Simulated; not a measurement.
System: SrMg, space group R-3m (No. 166).

Starting cell:
```xyz
2
Lattice="2.0418 1.1788 5.5224 -2.0418 1.1788 5.5224 0.0000 -2.3577 5.5224" Properties=species:S:1:pos:R:3 pbc="T T T"
Sr    0.0000    0.0000    8.2836
Mg    0.0000    0.0000    0.0000
```

Method: all atoms of one element of a crystal moved along a line, all else fixed, by plane-wave density functional theory with PAW datasets, free energies less that of the undisturbed cell, pressure positive in compression; scalar-relativistic. Level: PBE, no spin polarisation.

wave cutoff 420 eV; k mesh 15×15×15; occupations Gaussian; smearing width 0.15 eV; k shift (0, 0, 0) (mesh steps); start as given; moved element Sr; direction (0, 0, 1) (Cartesian unit vector).

Describe the result: the energy change, force along the direction (sum over moved atoms) and pressure against displacement. The displacement takes the values −0.20, −0.10, 0.00, 0.15 Å.

The energy rises on both sides of the starting structure, which is therefore a minimum along this path. The energy change is 0.0411 eV/cell at displacement −0.20 Å and 0.0231 eV/cell at 0.15 Å; the lowest computed point is at displacement 0.00 Å (0.0000 eV/cell). The force along the direction (sum over moved atoms) falls from 0.4128 eV/Å at displacement −0.20 Å to −0.3083 eV/Å at 0.15 Å, and changes sign near 0.00 Å. The pressure goes from 0.291 GPa at displacement −0.20 Å to 0.197 GPa at 0.15 Å, not monotonically, with a low of 0.077 GPa at 0.00 Å.

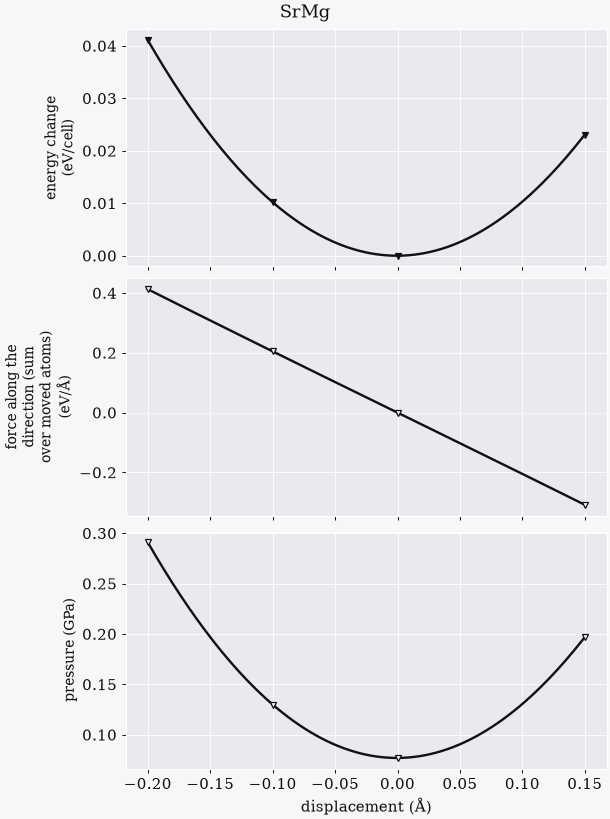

Keep in mind: reference crystal is not relaxed.

Run times: 4 of the runs behind this (PBE single point; inputs of 2 atoms) took 29 to 53 s of wall time each, on one thread (processor not recorded). The program was a development build.
